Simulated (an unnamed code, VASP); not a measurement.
## SmS: VASP beside the unnamed code

One calculation is typed for both programs; each brings its own data sets and cutoff. How far apart do they land?

Program: the unnamed code. Level of theory: plane waves, with VASP 6.6.1 beside it; zone-centre phonons at PBEsol, DFT+U. Results are calculated unless marked as measured.

In doubt: a part-filled 4f shell, where there is one, can sit in one of many states, so energies may not be the lowest and differences between runs may mislead; derivatives with an open 4f shell can jump between states, which bears on forces and vibrations.

### Step 1. Starting point

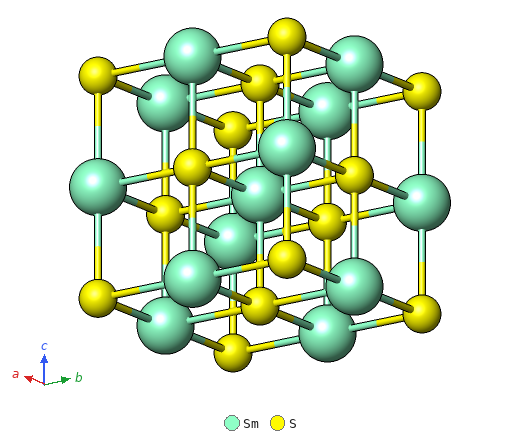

Start, viewed from a free direction; samarium green, sulfur yellow. This picture shows the conventional cell, with its axes. Some periodic images of atoms are drawn too.

Structure file:

```
Sm S
1.0
     0.00000    2.93906    2.93906
     2.93906    0.00000    2.93906
     2.93906    2.93906    0.00000
Sm S
1 1
Direct
  0.50000 0.50000 0.50000
  0.00000 0.00000 0.00000
```

### Step 2. VASP: zone-centre phonons, PBEsol, DFT+U

Second derivatives magnify differences that forces hide, and they need a tight electronic threshold.

Lines of VASP's logs that name or quote its potential files are left out.

Input file INCAR:

```
SYSTEM = SmS
PREC = Accurate
ENCUT = 450
EDIFF = 1E-08
NELM = 100
ISMEAR = 1
SIGMA = 0.15
LREAL = .FALSE.
ALGO = Normal
GGA = PS
NBANDS = 18
ISPIN = 2
MAGMOM = 5 0
LDAU = .TRUE.
LDAUTYPE = 2
LDAUL = 3 -1
LDAUU = 6 0
LDAUJ = 0 0
LDAUPRINT = 1
LASPH = .TRUE.
LMAXMIX = 6
LORBIT = 11
LWAVE = .FALSE.
LCHARG = .FALSE.
KPAR = 2
IBRION = 6
NFREE = 2
POTIM = 0.015
NSW = 1
ISIF = 2
```

Input file POSCAR:

```
SmS
1.0
    0.0000000000      2.9390601481      2.9390601481
    2.9390601481      0.0000000000      2.9390601481
    2.9390601481      2.9390601481      0.0000000000
Sm S
1 1
Direct
    0.5000000000      0.5000000000      0.5000000000
    0.0000000000      0.0000000000      0.0000000000
```

Input file KPOINTS:

```
Automatic mesh
0
Gamma
12 12 12
0 0 0
```

PAW data sets: Sm and S (PBE family, release 64).

Launch:

```sh
> mpirun -np 2 vasp_std
```

Numbers of over 12 decimals in the logs are rounded to 6 here.

Output:

```text
[banner, memory and clock lines left out]
running    2 mpi-ranks, on    1 nodes
 distrk:  each k-point on    1 cores,    2 groups
 distr:  one band on    1 cores,    1 groups

 POSCAR found type information on POSCAR SmS
 POSCAR found :  2 types and       2 ions
|                                                                             |
|               ----> ADVICE to this user running VASP <----                  |
|                                                                             |
|     You enforced a specific xc type in the INCAR file but a different       |
|     [... a line on the potential file left out ...]
|     I HOPE YOU KNOW WHAT YOU ARE DOING!                                     |
|                                                                             |

 LDA part: xc-table for (Slater+PW92), standard interpolation
 POSCAR, INCAR and KPOINTS ok, starting setup
 FFT: planning ... GRIDC
 FFT: planning ... GRID_SOFT
 FFT: planning ... GRID
 WAVECAR not read
 entering main loop
       N       E                     dE             d eps       ncg     rms          rms(c)
DAV:   1     0.137132360915E+03    0.13713E+03   -0.75691E+03  6468   0.400E+03
DAV:   2     0.126164609004E+02   -0.12452E+03   -0.11374E+03  6606   0.326E+02
DAV:   3    -0.774905743566E+01   -0.20366E+02   -0.19852E+02  8548   0.134E+02
DAV:   4    -0.970690826761E+01   -0.19579E+01   -0.19055E+01 10038   0.323E+01
DAV:   5    -0.985302001090E+01   -0.14611E+00   -0.14576E+00  8664   0.803E+00    0.314E+01
DAV:   6    -0.167894061672E+02   -0.69364E+01   -0.17003E+01  8850   0.705E+01    0.239E+01
DAV:   7    -0.148050717341E+02    0.19843E+01   -0.14066E+01  7032   0.118E+02    0.167E+01
DAV:   8    -0.159703364822E+02   -0.11653E+01   -0.43206E+00  9886   0.282E+01    0.109E+01
DAV:   9    -0.166586688298E+02   -0.68833E+00   -0.17372E+00  8434   0.196E+01    0.785E+00
DAV:  10    -0.169726332146E+02   -0.31396E+00   -0.55979E-01  9446   0.110E+01    0.108E+01
DAV:  11    -0.169997649636E+02   -0.27132E-01   -0.99823E-01  9724   0.183E+00    0.372E+00
DAV:  12    -0.172675532819E+02   -0.26779E+00   -0.59846E-02  8678   0.665E+00    0.151E+00
DAV:  13    -0.172867938602E+02   -0.19241E-01   -0.19603E-02  9928   0.288E+00    0.146E+00
DAV:  14    -0.172899517444E+02   -0.31579E-02   -0.59210E-03  8452   0.177E+00    0.955E-01
[...]
DAV:  23    -0.172903012684E+02    0.74343E-07   -0.22643E-07  9272   0.800E-03    0.658E-01
DAV:  24    -0.172903008379E+02    0.43045E-06   -0.65759E-07  9166   0.137E-02    0.432E-01
DAV:  25    -0.172903014757E+02   -0.63773E-06   -0.19750E-07  8786   0.620E-03    0.260E-01
DAV:  26    -0.172903013472E+02    0.12851E-06   -0.63985E-08  8286   0.322E-03    0.190E-01
DAV:  27    -0.172903016919E+02   -0.34474E-06   -0.17711E-07  8824   0.953E-03    0.119E-01
DAV:  28    -0.172903017565E+02   -0.64628E-07   -0.94609E-08  9404   0.716E-03    0.369E-02
DAV:  29    -0.172903017378E+02    0.18695E-07   -0.14957E-08  6342   0.192E-03    0.111E-02
DAV:  30    -0.172903017339E+02    0.38972E-08   -0.38450E-09  4958   0.203E-03
   1 F= -.17290302E+02 E0= -.17290867E+02  d E =0.169685E-02  mag=     6.0002
[...]
2 F= -.17289933E+02 E0= -.17290499E+02  d E =0.169691E-02  mag=     6.0002
[...]
3 F= -.17289933E+02 E0= -.17290499E+02  d E =0.169684E-02  mag=     6.0002
[...]
4 F= -.17289935E+02 E0= -.17290500E+02  d E =0.169691E-02  mag=     6.0002
 Finite differences progress:
  Degree of freedom:   2/  2
  Displacement:        1/  2
  Total:               3/  4
 bond charge predicted
       N       E                     dE             d eps       ncg     rms          rms(c)
DAV:   1    -0.172845297767E+02    0.54048E-02   -0.63317E-01 11836   0.302E+00    0.269E-01
DAV:   2    -0.172901180096E+02   -0.55882E-02   -0.59230E-02 21600   0.235E+00    0.189E-01
DAV:   3    -0.172900134046E+02    0.10460E-03   -0.10137E-03 17030   0.178E-01    0.883E-02
DAV:   4    -0.172899328255E+02    0.80579E-04   -0.36774E-04 18932   0.125E-01    0.653E-02
DAV:   5    -0.172899321119E+02    0.71365E-06   -0.10970E-04 18294   0.580E-02    0.189E-02
DAV:   6    -0.172899342608E+02   -0.21490E-05   -0.26205E-05 20656   0.356E-02    0.210E-02
DAV:   7    -0.172899347058E+02   -0.44494E-06   -0.35292E-06 19526   0.111E-02    0.119E-02
DAV:   8    -0.172899345948E+02    0.11095E-06   -0.14651E-06 21078   0.122E-02    0.580E-03
DAV:   9    -0.172899345969E+02   -0.20746E-08   -0.36869E-07 18542   0.364E-03    0.198E-03
DAV:  10    -0.172899345942E+02    0.27294E-08   -0.15040E-07 21400   0.341E-03    0.122E-03
DAV:  11    -0.172899345960E+02   -0.17776E-08   -0.25505E-08 16078   0.135E-03
   5 F= -.17289935E+02 E0= -.17290500E+02  d E =0.169697E-02  mag=     6.0002
 Finite differences progress:
  Degree of freedom:   2/  2
  Displacement:        2/  2
  Total:               4/  4
```

Hardware: 2 MPI ranks of AMD EPYC 9R45 (Zen 5), shared host.

From OUTCAR (step 2):

```text
ion  position               nearest neighbor table
   1  0.500  0.500  0.500-   2 2.94   2 2.94   2 2.94   2 2.94   2 2.94   2 2.94
   2  0.000  0.000  0.000-   1 2.94   1 2.94   1 2.94   1 2.94   1 2.94   1 2.94

  LATTYP: Found a face centered cubic cell.
 ALAT       =     5.8781202962

 Subroutine GETGRP returns: Found 48 space group operations
 (whereof 48 operations were pure point group operations)

The static configuration has the point symmetry O_h .

 Found     72 irreducible k-points:

   k-points           NKPTS =     72   k-points in BZ     NKDIM =     72   number of bands    NBANDS=     18

   dimension x,y,z NGX =    30 NGY =   30 NGZ =   30
   dimension x,y,z NGXF=    60 NGYF=   60 NGZF=   60

   ENCUT  =  450.0 eV  33.07 Ry    5.75 a.u.   7.19  7.19  7.19*2*pi/ulx,y,z

   NELECT =      22.0000    total number of electrons

 k-points in reciprocal lattice and weights: Automatic mesh
   0.00000000  0.00000000  0.00000000       0.001
   0.08333333  0.00000000  0.00000000       0.005
   0.16666667  0.00000000  0.00000000       0.005
   0.25000000  0.00000000  0.00000000       0.005
   0.33333333  0.00000000  0.00000000       0.005
   0.41666667  0.00000000  0.00000000       0.005
   0.50000000  0.00000000  0.00000000       0.002
   0.08333333  0.08333333  0.00000000       0.003
   0.16666667  0.08333333  0.00000000       0.014
[...]
-0.33333333  0.50000000  0.16666667       0.007
  -0.25000000  0.50000000  0.25000000       0.003

atom =   1  type =  1  l = 3

 onsite density matrix

spin component  1

  0.9584  0.0000 -0.0078  0.0000 -0.0000 -0.0000 -0.0000
  0.0000  0.0003 -0.0000 -0.0000  0.0000  0.0000 -0.0000
 -0.0078 -0.0000  0.9624 -0.0000 -0.0000 -0.0000 -0.0000
  0.0000 -0.0000 -0.0000  0.9523  0.0000  0.0000 -0.0000
 -0.0000  0.0000 -0.0000  0.0000  0.9624 -0.0000  0.0078
 -0.0000  0.0000 -0.0000  0.0000 -0.0000  0.9685 -0.0000
 -0.0000 -0.0000 -0.0000 -0.0000  0.0078 -0.0000  0.9584

[...]
E-fermi :   3.9515

 spin component 1
 k-point     1 :       0.0000    0.0000    0.0000
  band No.  band energies     occupation
    ...
      7       1.5518      1.00000
      8       1.5518      1.00000
      9       3.1513      1.00000
     10       3.1513      1.00000
     11       3.1513      1.00000
     12       4.0708      0.01128
     13       4.0708      0.01124
     14       4.0708      0.01123
     15       5.6045     -0.00000
     16       5.6054     -0.00000
    ...

 k-point     2 :       0.0833    0.0000    0.0000
  band No.  band energies     occupation
    ...
      8       1.4741      1.00000
      9       3.1381      1.00000
     10       3.1382      1.00000
     11       3.1516      1.00000
     12       3.9163      0.69266
     13       3.9617      0.44295
     14       3.9623      0.43973
     15       5.6287     -0.00000
     16       5.7504     -0.00000
     17       5.7507     -0.00000
    ...

 k-point     3 :       0.1667    0.0000    0.0000
  band No.  band energies     occupation
    ...
     10       3.1065      1.00000
     11       3.1525      1.00000
     12       3.7022      1.02021
     13       3.7696      1.03544
     14       3.7699      1.03543
     15       5.7180     -0.00000
     16       6.1338     -0.00000
     17       6.1339     -0.00000
     18       6.9663      0.00000

 k-point     4 :       0.2500    0.0000    0.0000
  band No.  band energies     occupation
    ...
     10       3.0702      1.00000
     11       3.1539      1.00000
     12       3.5553      1.00060
     13       3.6212      1.00394
     14       3.6213      1.00395
     15       5.9495     -0.00000
     16       6.7047     -0.00000
     17       6.7047     -0.00000
     18       7.9394      0.00000

 k-point     5 :       0.3333    0.0000    0.0000
  band No.  band energies     occupation
    ...
     10       3.0399      1.00000
     11       3.1552      1.00000
     12       3.4684      1.00003
     13       3.5313      1.00027
     14       3.5313      1.00027
     15       6.3609     -0.00000
     16       7.4118      0.00000
     17       7.4118      0.00000
     18       8.6027      0.00000

 k-point     6 :       0.4167    0.0000    0.0000
  band No.  band energies     occupation
    ...
     10       3.0206      1.00000
     11       3.1561      1.00000
     12       3.4251      1.00000
     13       3.4850      1.00005
     14       3.4850      1.00005
     15       6.9436     -0.00000
     16       8.1253      0.00000
     17       8.1256      0.00000
     18       8.4559      0.00000

  Total        0.0064007      0.0007056      0.0007056      0.0000000      0.0000000      0.0000000
  in kB        0.2019680      0.0222654      0.0222654      0.0000000      0.0000000      0.0000000
  external PRESSURE =       0.0821663 kB  Pullay stress =       0.0000000 kB

  energy-cutoff  :      450.00
  volume of cell :       50.78
      direct lattice vectors                 reciprocal lattice vectors
     0.000000000  2.939060148  2.939060148    -0.170122412  0.170122412  0.170122412
     2.939060148  0.000000000  2.939060148     0.170122412 -0.170122412  0.170122412
     2.939060148  2.939060148  0.000000000     0.170122412  0.170122412 -0.170122412

 POSITION                                       TOTAL-FORCE (eV/Angst)
 -----------------------------------------------------------------------------------
      2.93906      2.93906      2.93906        -0.048916      0.000000      0.000000
     -0.01500      0.00000      0.00000         0.048916      0.000000      0.000000
 -----------------------------------------------------------------------------------
    total drift:                               -0.000001     -0.000000     -0.000000

  FREE ENERGIE OF THE ION-ELECTRON SYSTEM (eV)
  ---------------------------------------------------
  free  energy   TOTEN  =       -17.2899345960 eV

  energy  without entropy=      -17.2916315644  energy(sigma->0) =      -17.29050025

 Eigenvectors and eigenvalues of the dynamical matrix
 ----------------------------------------------------

   1 f  =    5.492970 THz    34.513346 2PiTHz  183.225744 cm-1    22.717087 meV
             X         Y         Z           dx          dy          dz
      2.939060  2.939060  2.939060     0.000000    0.000000   -0.419192
      0.000000  0.000000  0.000000     0.000000    0.000000    0.907897

   2 f  =    5.492970 THz    34.513346 2PiTHz  183.225744 cm-1    22.717087 meV
             X         Y         Z           dx          dy          dz
      2.939060  2.939060  2.939060    -0.000000   -0.419192   -0.000000
      0.000000  0.000000  0.000000     0.000000    0.907897   -0.000000

   3 f  =    5.492970 THz    34.513346 2PiTHz  183.225744 cm-1    22.717087 meV
             X         Y         Z           dx          dy          dz
      2.939060  2.939060  2.939060     0.419192   -0.000000   -0.000000
      0.000000  0.000000  0.000000    -0.907897    0.000000    0.000000

   4 f/i=    0.000384 THz     0.002413 2PiTHz    0.012813 cm-1     0.001589 meV
             X         Y         Z           dx          dy          dz
      2.939060  2.939060  2.939060     0.011517   -0.116312    0.900343
      0.000000  0.000000  0.000000     0.005318   -0.053703    0.415704

   5 f/i=    0.000384 THz     0.002413 2PiTHz    0.012813 cm-1     0.001589 meV
             X         Y         Z           dx          dy          dz
      2.939060  2.939060  2.939060    -0.804282   -0.418911   -0.043830
      0.000000  0.000000  0.000000    -0.371351   -0.193419   -0.020237

   6 f/i=    0.000384 THz     0.002413 2PiTHz    0.012813 cm-1     0.001589 meV
             X         Y         Z           dx          dy          dz
      2.939060  2.939060  2.939060    -0.421040    0.797034    0.108352
      0.000000  0.000000  0.000000    -0.194402    0.368004    0.050028

 ELASTIC MODULI CONTR FROM IONIC RELAXATION (kBar)
 Direction    XX          YY          ZZ          XY          YZ          ZX
 --------------------------------------------------------------------------------
 XX           0.0000      0.0000      0.0000      0.0000      0.0000      0.0000
 YY           0.0000      0.0000      0.0000      0.0000      0.0000      0.0000
 ZZ           0.0000      0.0000      0.0000      0.0000      0.0000      0.0000
 XY           0.0000      0.0000      0.0000      0.0000      0.0000      0.0000
 YZ           0.0000      0.0000      0.0000      0.0000      0.0000      0.0000
 ZX           0.0000      0.0000      0.0000      0.0000      0.0000      0.0000
 --------------------------------------------------------------------------------

 total charge
# of ion       s       p       d       f       tot
--------------------------------------------------
    1        2.021   5.678   0.288   5.766  13.753
    2        1.314   2.429   0.000   0.000   3.743
--------------------------------------------------
tot          3.335   8.107   0.288   5.766  17.496

 magnetization (x)
# of ion       s       p       d       f       tot
--------------------------------------------------
    1       -0.017  -0.087   0.062   5.744   5.701
    2       -0.007  -0.066   0.000   0.000  -0.073
--------------------------------------------------
tot         -0.024  -0.153   0.062   5.744   5.628

[... 6 further parts left out ...]
```

CONTCAR:

```
SmS
   1.00000000000000
     0.0000000000000000    2.9390601480999998    2.9390601480999998
     2.9390601480999998    0.0000000000000000    2.9390601480999998
     2.9390601480999998    2.9390601480999998    0.0000000000000000
  Sm              S
     1     1
Direct
     0.5000000000000000    0.5000000000000000    0.5000000000000000
     0.0025518361728148   -0.0025518361728148   -0.0025518361728148
```

(Continued in part 2 of 2.)

[Lines on the potential files, build, host, timing and source positions are cut from VASP's logs without a mark.]

[Logs are printed without paths, hosts, clocks, repeated set-up lines and the standing remarks that a program may print on its own settings, such as how far it seeks lower states.]

[Hosts, paths, dates, database ids (printed as entryN), source tags and the programs' standing remarks are cut or masked in the printed files.]
